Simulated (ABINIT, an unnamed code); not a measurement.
# BeSe (F-43m): modes at Γ and the response to a field, part 3 of 3

Aim: the zone-centre modes of BeSe (F-43m).

ABINIT 10.8.3; DFT PBE, scalar-relativistic, plane waves, SG15 norm-conserving pseudopotentials.

So far. Step 6 (Linear response at Γ): The acoustic modes at Γ come out as far as 4.0 cm⁻¹ from zero, where they should vanish, a small numerical error; the Born charges miss their sum rule by 0.013 e, which is good. Step 7 (Zone-centre analysis): The rule moves no optical mode by more than 0.1 cm⁻¹.

The database entry behind the starting cell differs from later determinations by our own check (about 1.3 % short), so it need not match the best structure at ambient conditions.

### Step 9. Cross-check with the unnamed code

The same cell goes through another code, with its own cutoff. The potentials differ.

This step: DFT PBE, scalar-relativistic, plane waves, PseudoDojo norm-conserving pseudopotentials (unnamed code).

The input, input.yaml:

```yaml
crystal:
  lattice:
    - [-2.5906652357, 0.0, 2.5906652357]
    - [0.0, 2.5906652357, 2.5906652357]
    - [-2.5906652357, 2.5906652357, 0.0]
  atoms:
    - { symbol: Be, position: [0.0, 0.0, 0.0] }
    - { symbol: Se, position: [0.25, 0.25, 0.25] }
kpoints:
  mp_grid: { grid: [8, 8, 8] }
hamiltonian:
  xc: pbe
  pseudopotentials: { kind: nc, accuracy: standard }
scf:
  occupations: { method: fixed }
output:
  eigenvalues: true
phonons:
  method: dfpt
  dielectric: true
  rigid_motions: translations
  qmesh: [4, 4, 4]
  temperatures: { t_max: 1000, t_step: 50 }
  qpath:
    path:
      - [[0.0, 0.0, 0.0], [0.0, 0.5, 0.5], [0.0, 0.625, 0.375]]
      - [[-0.375, 0.375, 0.0], [0.0, 0.0, 0.0], [0.0, 0.5, 0.0], [-0.25, 0.5, 0.25], [0.0, 0.5, 0.5]]
    npoints: 10
```

The run is started by

```bash
dft run input.yaml --threads 2 --pin off --max-ram 4096MiB --backend cpu --events-out ev --progress --plain --runs-dir out
```

Numbers of over 12 decimals in the logs are rounded to 6 here.

What it wrote:

```text
Warning: phonons: the dynamical matrix that this run interpolates holds no multipole term above the dipole-dipole one, and a site of this crystal is no centre of inversion, so its interpolated transverse optical and acoustic branches and sound speeds can stay off near Gamma, and the density of states and the thermodynamics with them. What a run solves at a wave vector of phonons.qpoints, Gamma apart, where the deck admits one, is free of this, and under fd what a larger phonons.supercell samples
Engine: dft, aarch64-unknown-linux-gnu
Pseudopotentials: kind: nc
Pseudopotential: Be, nc, valence charge 4, recommended cutoff 1197.300995 eV (normal), Be.nc.paw (PseudoDojo's, or run here from an input of PseudoDojo's; its table is named by hamiltonian.pseudopotentials.accuracy)
Pseudopotential: Se, nc, valence charge 16, recommended cutoff 1170.089609 eV (normal), Se.nc.paw (PseudoDojo's, or run here from an input of PseudoDojo's; its table is named by hamiltonian.pseudopotentials.accuracy)
Functional definition: PBE
  parameter kappa = 0.804
  parameter beta = 0.066725
  exchange = pbe_x(kappa = kappa, mu = beta*pi^2/3)
  correlation = pbe_c(beta = beta)
Crystal: 2 atoms, lattice volume = 34.775 Å³
Basis set: ecut = 1197.300995 eV, 3287 PW (Γ), exchange–correlation on 90×90×90 points (8 copies of the dense FFT grid, shifted against one another)
Bands: 14, of which v1, the nominal top of the filled ones, is band 10 counted from 1 (9 counted from 0)
Symmetry: 24 space group operations
k-points: 95 of 512 (irreducible under 4 space group operations, time reversal used)
Non-local potential: Be, projectors of the file, l = 0: 2, l = 1: 2
Non-local potential: Se, projectors of the file, l = 0: 2, l = 1: 2, l = 2: 2
Initial density: superposition of atomic densities (chi_scale 0.1, normalization cell, long waves kept (reshape's long-wave potential 0.00 eV rms))
Initial wavefunctions: pseudopotential atomic-orbital guess
Functional: x = pbe(κ = 0.804, μ = 0.219515), c = pbe(β = 0.066725)
SCF iter   1: F=—  HF=-3680.552247 eV  |F-HF|=—  |Δ(HF+E_count)|=         —  Δρ=4.29e-2  dr2=7.01e-1  ethr=3.10e-3  ⟨swp⟩=5.0  Hψ=7028  notcnv=0  defer=165
preconditioner: auto → none  [insulator: Δε(μ)=2.566 eV  Ē_g=11.837 eV  n_scr=14 (ndim 8)  ℏωp=17.8 eV  f_vac=0.000  ε∞_Penn≈3.3]
SCF iter   2: F=—  HF=-3680.343016 eV  |F-HF|=—  |Δ(HF+E_count)|=   2.09e-1  Δρ=1.67e-2  dr2=7.89e-2  ethr=3.10e-3  ⟨swp⟩=3.0  Hψ=2508  notcnv=0  defer=167
SCF iter   3: F=—  HF=-3680.334235 eV  |F-HF|=—  |Δ(HF+E_count)|=   8.78e-3  Δρ=5.08e-3  dr2=4.48e-3  ethr=3.94e-4  ⟨swp⟩=2.5  Hψ=1927  notcnv=0  defer=180
SCF iter   4: F=—  HF=-3680.335023 eV  |F-HF|=—  |Δ(HF+E_count)|=   7.88e-4  Δρ=1.30e-3  dr2=2.22e-4  ethr=2.24e-5  ⟨swp⟩=2.9  Hψ=2011  notcnv=0  defer=180
SCF iter   5: F=—  HF=-3680.335150 eV  |F-HF|=—  |Δ(HF+E_count)|=   1.27e-4  Δρ=8.34e-5  dr2=6.73e-7  ethr=1.11e-6  ⟨swp⟩=2.0  Hψ=1857  notcnv=0  defer=180
SCF iter   6: F=—  HF=-3680.335202 eV  |F-HF|=—  |Δ(HF+E_count)|=   5.19e-5  Δρ=1.70e-5  dr2=2.92e-8  ethr=3.37e-9  ⟨swp⟩=2.0  Hψ=2165  notcnv=0  defer=175
SCF iter   7: F=—  HF=-3680.335202 eV  |F-HF|=—  |Δ(HF+E_count)|=   1.12e-8  Δρ=3.29e-6  dr2=1.04e-9  ethr=1.46e-10  ⟨swp⟩=2.0  Hψ=2185  notcnv=0  defer=173
SCF iter   8: F=-3680.335202 eV  HF=-3680.335202 eV  |F-HF|=2.27e-12  |Δ(HF+E_count)|=  4.24e-10  Δρ=3.22e-7  dr2=1.28e-11  ethr=1.00e-12  ⟨swp⟩=10.5  Hψ=9271  notcnv=0
SCF 1 converged in 8 iterations: F = -3680.335202 eV  dr2 = 1.28e-11
DFPT response loops at Γ: preconditioner auto → none (the input reference at scf.mixing.eps_inf says where Resta's filter doesn't serve); β = 0.50; Broyden in place of MSR1
── the response to a field inside a basis, on 8×8×8 k-points: an SCF that follows is theirs, and a resumed run solves both again ──
Bands: 11, of which v1, the nominal top of the filled ones, is band 10 counted from 1 (9 counted from 0)
k-points: 60 of 512 (irreducible under 6 space group operations, time reversal used)
Initial density: handed on by an earlier stage of this run
Initial wavefunctions: pseudopotential atomic-orbital guess (no wavefunctions were taken with the density)
Eigensolver: Dense (60 Hₖ)
SCF iter   1: F=—  HF=-3680.330476 eV  |F-HF|=—  |Δ(HF+E_count)|=         —  Δρ=1.10e-4  dr2=4.64e-7  ethr=1.00e-1
preconditioner: auto → none  [insulator: Δε(μ)=2.908 eV  Ē_g=9.804 eV  n_scr=14 (ndim 8)  ℏωp=17.8 eV  f_vac=0.019  ε∞_Penn≈4.3]
SCF iter   2: F=-3680.330478 eV  HF=-3680.330477 eV  |F-HF|=4.96e-7  |Δ(HF+E_count)|=   1.40e-6  Δρ=5.48e-5  dr2=8.56e-8  ethr=2.32e-9
SCF 1 converged in 2 iterations: F = -3680.330478 eV  dr2 = 8.56e-8
DFPT response loops at Γ: mixed as the last ones told, above
NSCF: frozen V_eff on 29 k-points
NSCF: frozen V_eff on 576 k-points
DFPT response loops at q = (0, 0, 0.25) (fractional): mixed as the last ones told, above
NSCF: frozen V_eff on 300 k-points
DFPT response loops at q = (0, 0, -0.5) (fractional): preconditioner auto → Resta (q_TF=auto, 2.488 Å⁻¹)  ε∞=4.7 (no band partly filled); β = 1.00, the filter's whole step (`scf.mixing.beta` (0.50) is not read by the response loops at its default; to damp them type it under 1.00, their step now; it binds the ground state too); Broyden in place of MSR1
NSCF: frozen V_eff on 328 k-points
DFPT response loops at q = (0, 0.25, 0.25) (fractional): preconditioner auto → none (the input reference at scf.mixing.eps_inf says where Resta's filter doesn't serve); β = 0.50; Broyden in place of MSR1
NSCF: frozen V_eff on 1024 k-points
DFPT response loops at q = (0, 0.25, -0.5) (fractional): preconditioner auto → Resta (q_TF=auto, 2.488 Å⁻¹)  ε∞=4.7 (no band partly filled); β = 1.00, the filter's whole step (`scf.mixing.beta` (0.50) is not read by the response loops at its default; to damp them type it under 1.00, their step now; it binds the ground state too); Broyden in place of MSR1
NSCF: frozen V_eff on 576 k-points
DFPT response loops at q = (0, 0.25, -0.25) (fractional): preconditioner auto → none (the input reference at scf.mixing.eps_inf says where Resta's filter doesn't serve); β = 0.50; Broyden in place of MSR1
NSCF: frozen V_eff on 190 k-points
DFPT response loops at q = (0, -0.5, -0.5) (fractional): preconditioner auto → Resta (q_TF=auto, 2.488 Å⁻¹)  ε∞=4.7 (no band partly filled); β = 1.00, the filter's whole step (`scf.mixing.beta` (0.50) is not read by the response loops at its default; to damp them type it under 1.00, their step now; it binds the ground state too); Broyden in place of MSR1
NSCF: frozen V_eff on 328 k-points
DFPT response loops at q = (0.25, -0.5, -0.25) (fractional): preconditioner auto → none (the input reference at scf.mixing.eps_inf says where Resta's filter doesn't serve); β = 0.50; Broyden in place of MSR1
SCF converged after 8 iterations
Free energy (F): -3680.335202 eV
Harris-Foulkes:  -3680.335202 eV  (|F-HF|=2.27e-12)
Internal energy: -3680.335202 eV  (E = F + TS)
E sigma→0 (E₀):  -3680.335202 eV
Fermi energy:    7.233923 eV
--- Per-component energies (eV) ---
  E_band       = -563.547710
  E_kinetic    = 2368.024389
  E_local      = -2827.140865  (includes V_loc(G=0)·N_el)
  E_nonlocal   = -1684.715376
  E_hartree    = 1064.393330
  E_xc         = -725.351610
  E_vxc        = -548.502357  (∫ρ·V_xc dr)
  E_ewald      = -1875.545070
  E_smearing   = -0.000000  (= −TS)
  E_closure    = 0.000000  (closes the sum)
  Σ components = -3680.335202   (vs F -3680.335202, Δ=0.00e0)
--- Band table (eV; the first three rows and the last of 95) ---
  k-point 0: bands = [... 6 lower, -6.4269, 7.2339, 7.2339, 7.2339, 11.4445, 12.2670, 12.2670, 12.2670]
  k-point 1: bands = [... 6 lower, -6.2789, 5.9499, 7.0311, 7.0311, 11.7319, 12.6061, 12.6061, 13.2894]
  k-point 2: bands = [... 6 lower, -5.8774, 3.9100, 6.6303, 6.6303, 11.6602, 13.1429, 13.1429, 15.4373]
  k-point 94: bands = [... 6 lower, -4.7023, 2.2765, 4.6591, 4.6591, 9.9136, 11.4694, 18.7941, 18.7941]
--- Phonons (Γ-DFPT): 2 representative perturbations + reference, on 95 of 512 k-points (Σ response iterations 6) ---
  k mesh reduced under 4 symmetry operations, with k and −k counted as one. Each operation leaves every solved perturbation unchanged. A smaller set is not considered because the run solves the response to a homogeneous field
  ASR residual: 5.585e-4 → 0.000e0 eV/Å²; symmetrization residual: 1.872e-5 eV/Å²
  ASR residual per site (eV/Å²): 2.39e-5 5.59e-4
  Γ frequencies (cm⁻¹): 0.00 0.00 0.00 493.09 493.09 493.09
  ε∞ (high-frequency dielectric tensor):
        5.976044     0.000000     0.000000
        0.000000     5.976044     0.000000
        0.000000     0.000000     5.976044
  ε⁰ (static dielectric tensor: ions relaxed, cell fixed):
        7.728059     0.000000     0.000000
        0.000000     7.728059     0.000000
        0.000000     0.000000     7.728059
  ε⁰ − ε∞ (ionic part):
        1.752015    -0.000000     0.000000
       -0.000000     1.752015    -0.000000
        0.000000    -0.000000     1.752015
  softest optical mode at Γ: 493.09 cm⁻¹; the repairs (sum rule, projections) moved no ω² at Γ by more than (2.30 cm⁻¹)²
  Born effective charges Z* (e; rows j = field, columns β = displacement):
    site 0:
         1.56052    0.00000    0.00000
        -0.00000    1.56052    0.00000
         0.00000   -0.00000    1.56052
    site 1:
        -1.56052   -0.00000   -0.00000
         0.00000   -1.56052   -0.00000
        -0.00000    0.00000   -1.56052
  Z* charge neutrality: 2.439e-3 e pre-enforcement
  solved inside a basis spanned on kpoints, on 8×8×8 k-points, its susceptibility summed on 12×12×12: ε∞ is read to err by 1.8e-2, Z* by 1.9e-2 e (field_mesh: kpoints solves on kpoints); Z* is corrected for what the basis lacks
  optical modes at Γ without the LO–TO term, one row a degenerate level:
      ω (cm⁻¹)  modes    IR ((D/Å)²/amu)
        493.09      3            20.8364
  optical modes at Γ + LO–TO along q̂ = [1.0000, 0.0000, 0.0000]:
      ω (cm⁻¹)  modes    IR ((D/Å)²/amu)
        493.09      2            13.8909
        560.73      1             6.9455
  optical modes at Γ + LO–TO along q̂ = [0.0000, 1.0000, 0.0000]:
      ω (cm⁻¹)  modes    IR ((D/Å)²/amu)
        493.09      2            13.8909
        560.73      1             6.9455
  optical modes at Γ + LO–TO along q̂ = [0.0000, 0.0000, 1.0000]:
      ω (cm⁻¹)  modes    IR ((D/Å)²/amu)
        493.09      2            13.8909
        560.73      1             6.9455
--- Phonons (arbitrary-q DFPT): 8 irreducible q on the 4×4×4 mesh ---
  q = [0.0000, 0.0000, 0.0000] (star 1, of the zone-centre solve; hermiticity 5.18e-6, symmetrization 3.68e-15): -0.00 0.00 0.00 493.09 493.09 493.09
  q = [0.0000, 0.0000, 0.2500] (star 8, 2 solved perturbations on 288 of 512 k-point pairs; hermiticity 1.98e-6, symmetrization 7.47e-13): 77.39 77.39 155.22 481.83 481.83 556.79
  q = [0.0000, 0.0000, -0.5000] (star 4, 2 solved perturbations on 150 of 512 k-point pairs; hermiticity 4.71e-7, symmetrization 6.63e-13): 100.51 100.51 216.29 478.20 478.20 553.49
  q = [0.0000, 0.2500, 0.2500] (star 6, 4 solved perturbations in 528 linear systems a pass and spin channel, the states on 164 of 512 k-point pairs; hermiticity 3.11e-6, symmetrization 4.58e-13): 106.84 106.84 156.88 462.74 462.74 576.00
  q = [0.0000, 0.2500, -0.5000] (star 24, 4 solved perturbations in 1600 linear systems a pass and spin channel, the states on 512 of 512 k-point pairs; hermiticity 1.55e-6, symmetrization 1.31e-12): 126.34 157.55 199.75 457.29 464.33 547.99
  q = [0.0000, 0.2500, -0.2500] (star 12, 4 solved perturbations in 904 linear systems a pass and spin channel, the states on 288 of 512 k-point pairs; hermiticity 1.42e-6, symmetrization 1.45e-12): 111.88 155.14 185.45 469.70 475.87 527.90
  q = [0.0000, -0.5000, -0.5000] (star 3, 4 solved perturbations in 308 linear systems a pass and spin channel, the states on 95 of 512 k-point pairs; hermiticity 1.88e-6, symmetrization 9.85e-13): 140.80 140.80 216.72 444.18 444.18 597.19
  q = [0.2500, -0.5000, -0.2500] (star 6, 4 solved perturbations in 502 linear systems a pass and spin channel, the states on 164 of 512 k-point pairs; hermiticity 1.67e-6, symmetrization 5.97e-13): 162.47 173.69 192.35 445.33 480.35 519.99
  sum rule: each row above includes the acoustic sum rule's correction from the zone centre's row sums; it moved no ω² by more than (1.39 cm⁻¹)²
  mesh force constants: q→R imaginary residual 1.26e-18; ASR residual 5.585e-4 → 0.000e0 eV/Å²; symmetrization residual 2.220e-15 eV/Å²
  interpolated dispersion: 63 rows × 6 modes
  density of states and harmonic sums: on the 24×24×24 q-mesh, interpolated from the force constants of a 4×4×4 supercell (with the dipole–dipole term)
  largest difference from the sums on the solved wave vectors: F 1.07e-2 eV, S 1.47e-5 and C_V 4.00e-6 eV/K
  zero-point energy: 0.119189 eV/cell   skipped modes (ω ≤ 0): 3   left out of the sums: 3.62e-5 of the cell's modes: C_V's classical limit lies that fraction below 3 k_B per atom; for a crystal, a wire or a layer, F and S can be off by more, and a phonons.interpolated_qmesh denser along its periods is the remedy for the sampling
```

The job ended after 18 min (2 threads of Arm Neoverse N1, shared host; peak memory 2.3 GiB; 36 min of CPU time).

Read from the output:

- gap on the k-mesh: 2.680 eV
- sum-rule residual before enforcement: 5.59e-4 eV/Å²
- miss of the charge sum rule: 0.002439 e
- estimated error of the dielectric tensor: 0.01774
- estimated error of the Born charges: 0.01875 e
- lowest frequency on the path: 0 cm⁻¹
- share of modes beyond 3i cm⁻¹ on the dense interpolated mesh: 0
- mean frequency: 320.5 cm⁻¹
- Debye temperature (second moment): 681 K
- logarithmic mean frequency: 263.2 cm⁻¹
- highest optical zone-centre mode (no LO-TO term): 493.1 cm⁻¹
- lowest optical zone-centre mode: 493.1 cm⁻¹
- mean high-frequency dielectric constant: 5.976
- largest Born charge in size (third of the trace): 1.560 e

Frequencies (cm⁻¹) at each irreducible wavevector; negative means imaginary. Frequencies by wavevector:

| q (fractions) | star | mode 1 | mode 2 | mode 3 | mode 4 | mode 5 | mode 6 |
| --- | --- | --- | --- | --- | --- | --- | --- |
| 0 0 0 | 1 | 0 | 0 | 0 | 493.1 | 493.1 | 493.1 |
| 0 0 0.25 | 8 | 77.39 | 77.39 | 155.2 | 481.8 | 481.8 | 556.8 |
| 0 0 -0.5 | 4 | 100.5 | 100.5 | 216.3 | 478.2 | 478.2 | 553.5 |
| 0 0.25 0.25 | 6 | 106.8 | 106.8 | 156.9 | 462.7 | 462.7 | 576 |
| 0 0.25 -0.5 | 24 | 126.3 | 157.6 | 199.8 | 457.3 | 464.3 | 548 |
| 0 0.25 -0.25 | 12 | 111.9 | 155.1 | 185.4 | 469.7 | 475.9 | 527.9 |
| 0 -0.5 -0.5 | 3 | 140.8 | 140.8 | 216.7 | 444.2 | 444.2 | 597.2 |
| 0.25 -0.5 -0.25 | 6 | 162.5 | 173.7 | 192.3 | 445.3 | 480.4 | 520 |

No LO-TO term; unit eigenvectors of the mass-weighted matrix. Modes at Γ, with each element's share of the kinetic energy:

```csv
mode,frequency (cm⁻¹),symmetry,Be %,Se %
1,0.0,T2,10,90
2,0.0,T2,10,90
3,0.0,T2,10,90
4,493.1,T2,90,10
5,493.1,T2,90,10
6,493.1,T2,90,10
```

Transverse modes. Infrared lines, with heights relative to the strongest:

```csv
position (cm⁻¹),label,"IR intensity ((D/Å)²/amu), degenerate modes summed, relative"
493,T2,100
```

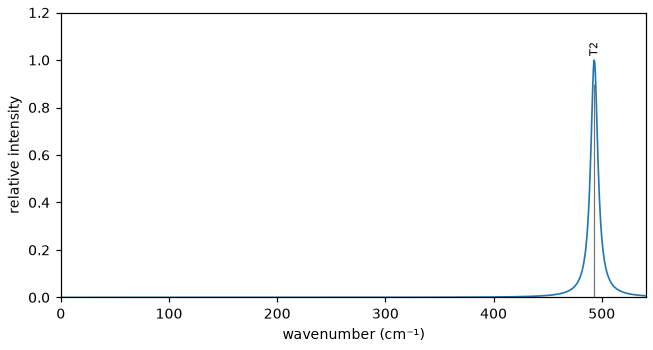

The infrared spectrum, broadened with Lorentzians of width 8 cm⁻¹; bars mark the lines.

The first program did not finish its set of wavevectors, so the full set rests on the unnamed code alone.

### Step 10. Summary of results

```json
{
 "space group after relaxation": "F-43m",
 "volume per atom": "17.4 Å³",
 "highest optical zone-centre mode (no LO-TO term)": "492.5 cm⁻¹",
 "highest mode moved by the LO-TO term": "559.8 cm⁻¹",
 "mean high-frequency dielectric constant": "6.10",
 "largest Born charge in size (third of the trace)": "1.58 e",
 "mean static dielectric constant": "7.88",
 "imaginary optical modes at the zone centre (no q mesh in this session from this program)": "none"
}
```

In words: At the PBE level the optical modes of BeSe (F-43m) at the zone centre (no LO-TO term) lie at 492 cm⁻¹. Along the directions run, the highest mode that the macroscopic field moves lies at 560 cm⁻¹. Lattice motion raises the mean dielectric constant from 6.099 to 7.880. The Born charge of Be is 1.565 e against a formal charge of +2: moving the atom carries less polarisation than a rigid ion would, as is usual in tetrahedral, largely covalent crystals. The Lyddane-Sachs-Teller relation holds: (ωLO/ωTO)² is 1.29 and ε₀/ε∞ is 1.29. These are harmonic frequencies at zero temperature: anharmonic shifts and linewidths and thermal expansion are left out. A run on a mesh of wavevectors was begun and cut off at its time limit; it is not shown, and nothing is said of wavevectors that it left out.

[Host names and launcher messages were left out of these logs when they were recorded.]

[Logs are printed without paths, hosts, clocks, repeated set-up lines and the standing remarks that a program may print on its own settings, such as how far it seeks lower states.]

[Hosts, paths, dates, database ids (printed as entryN), source tags and the programs' standing remarks are cut or masked in the printed files.]
